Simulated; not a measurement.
# Monolayer 1T-TaSe₂ as photoemission might map it

A single sheet of 1T-TaSe₂, cut from the crystal (space group R3̄m), with relaxed atoms (a = 3.437 Å in the plane). On the left, the states along lines of the zone; on the right, cuts at fixed wave vector, each scaled to its own maximum. Calculated with the PBEsol functional (a plane-wave cutoff of 420 eV and 12 × 12 × 1 k-points). Zero is the Fermi level.

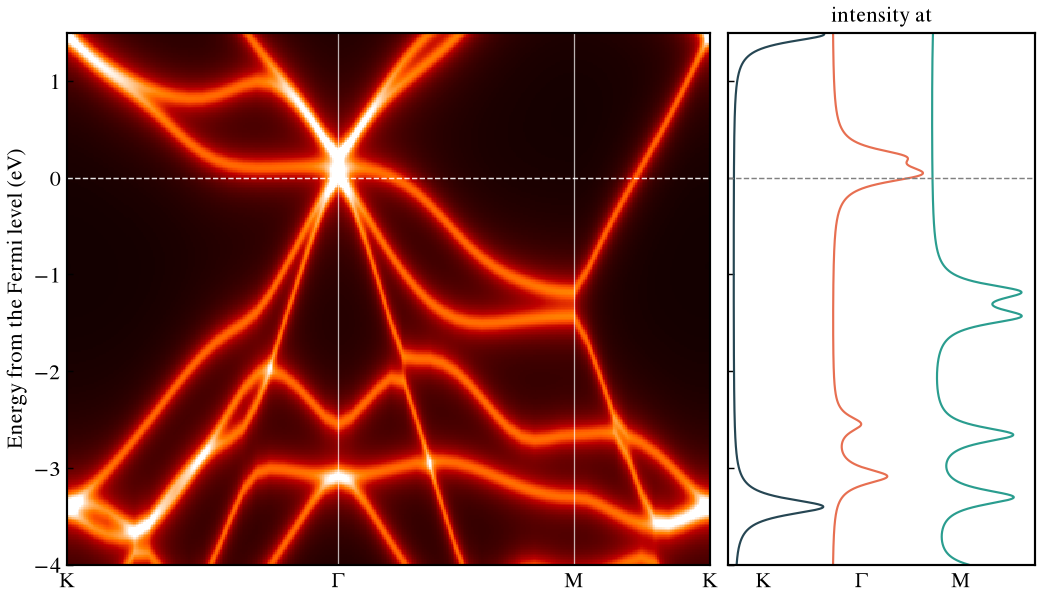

Bands cross the Fermi level on this path, so the sheet is a metal in this calculation. Read downwards, the filled peaks at M begin at −1.19, −1.43 and −2.66 eV.

For this picture levels are drawn 200 meV wide (full width at half height), and joined by number between the computed points, so a crossing can look like a narrow gap; bright means much weight. Intensities here are pure spectral weight; light polarisation and matrix elements would change them. Photoemission itself sees only the part below zero. The real material distorts into a charge-density wave below some temperature, which this small cell can't hold. The run has no spin–orbit coupling, which matters for Ta.

Measured cost: 8.8 s on 4 threads of Arm Neoverse V2, shared host (SCF, states at listed k-points, fields at the nuclei and DOS, PBEsol, spin-polarised, TaSe2, 3 atoms, k-mesh 12×12×1, cutoff 420 eV).
